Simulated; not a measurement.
**Run report: Co²⁺, atomic calculation**

- system: Co²⁺ (Z = 27, 25 electrons) in the configuration [Ar] 3d7 (3d3/2: 4, 3d5/2: 3).
- method: Dirac Kohn-Sham, PBE, spin-unpolarised, spherical densities, point nucleus (the in-house radial solver)

### The input
```
Z 27
configuration [Ar] 3d7
relativity Dirac
functional pbe,pbe
spin unpolarised
j_filling energy
nucleus point
c 137.035999084
```

Energies in input and log are in hartree, lengths in bohr.

### The program's output
```
1s1/2   1   2.0000        -279.68281394
2s1/2   1   2.0000         -33.71520331
2p1/2   1   2.0000         -29.33925982
2p3/2   1   4.0000         -28.79437867
3s1/2   1   2.0000          -4.46212722
3p1/2   1   2.0000          -3.15758538
3p3/2   1   4.0000          -3.08971346
3d3/2   1   4.0000          -0.99792081
3d5/2   1   3.0000          -0.99064825
Etot -1392.2389391263964
Ekin 1413.1893540020235
Encl -3321.0692566606313
Eh 574.6017132044014
Exc -58.96074967219016
err 2.1309595646606416e-09
it 15
```

### Slater integrals of the outer shells (hartree)

| integral | value |
| --- | --- |
| F0(3d5/2,3d5/2) | 0.9106 |
| F2(3d5/2,3d5/2) | 0.4148 |
| F4(3d5/2,3d5/2) | 0.2568 |
| F0(3d5/2,3d3/2) | 0.9129 |
| F2(3d5/2,3d3/2) | 0.4159 |
| F4(3d5/2,3d3/2) | 0.2575 |
| G0(3d5/2,3d3/2) | 0.9120 |
| G2(3d5/2,3d3/2) | 0.4155 |

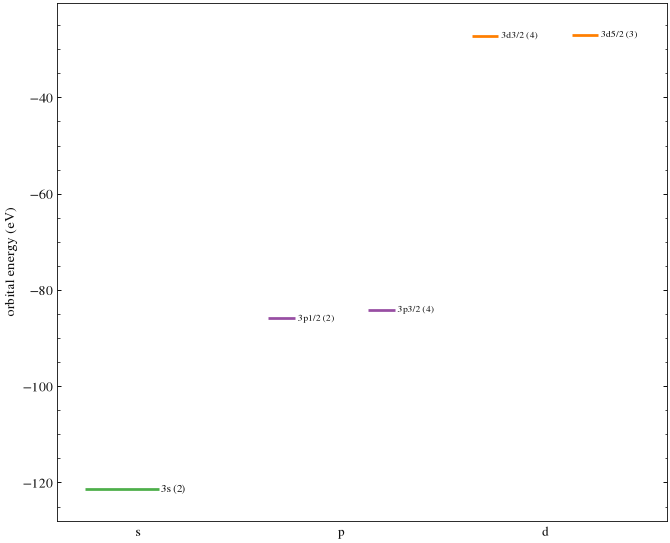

**Figure 1.** The outer levels are drawn (occupations in brackets, the lower j at the left of each column). The highest occupied level is 3d5/2 at −27.0 eV. The highest 4 occupied levels, from the top down, are 3d5/2 (−27.0 eV), 3d3/2 (−27.2 eV), 3p3/2 (−84.1 eV), 3p1/2 (−85.9 eV). Spin-orbit splittings: 3d 0.198 eV, 3p 1.85 eV. The semi-empirical ionisation energy (NIST) is 33.5 eV; minus the highest level, 27.0 eV, lies 20 % below it, as is usual for a semilocal functional, whose potential decays too fast.

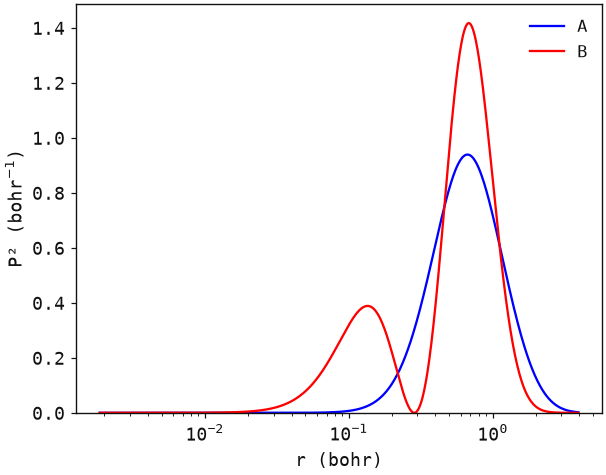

**Figure 2.** The radial probability densities P² (large components) of 3p3/2 and 3d3/2. A is 3d3/2; B is 3p3/2. 3p3/2: outer maximum at 0.682 bohr, ⟨r⟩ = 0.820 bohr, 1 node, eigenvalue −84.1 eV; 3d3/2: outer maximum at 0.667 bohr, ⟨r⟩ = 1.02 bohr, 0 nodes, eigenvalue −27.2 eV.

### Results in brief

- outcome: converged
- total energy: −1392.2389 hartree
- kinetic energy: 1413.1894 hartree
- electron–nucleus energy: −3321.0693 hartree
- Hartree energy: 574.601713 hartree
- exchange–correlation energy: −58.960750 hartree
- radius at density 0.001 e/bohr³: 3.02 bohr
- SCF iterations: 15
- hardware: 1 CPU thread, shared host

The run behind this took 0.12 s of wall time on one thread (processor not recorded).
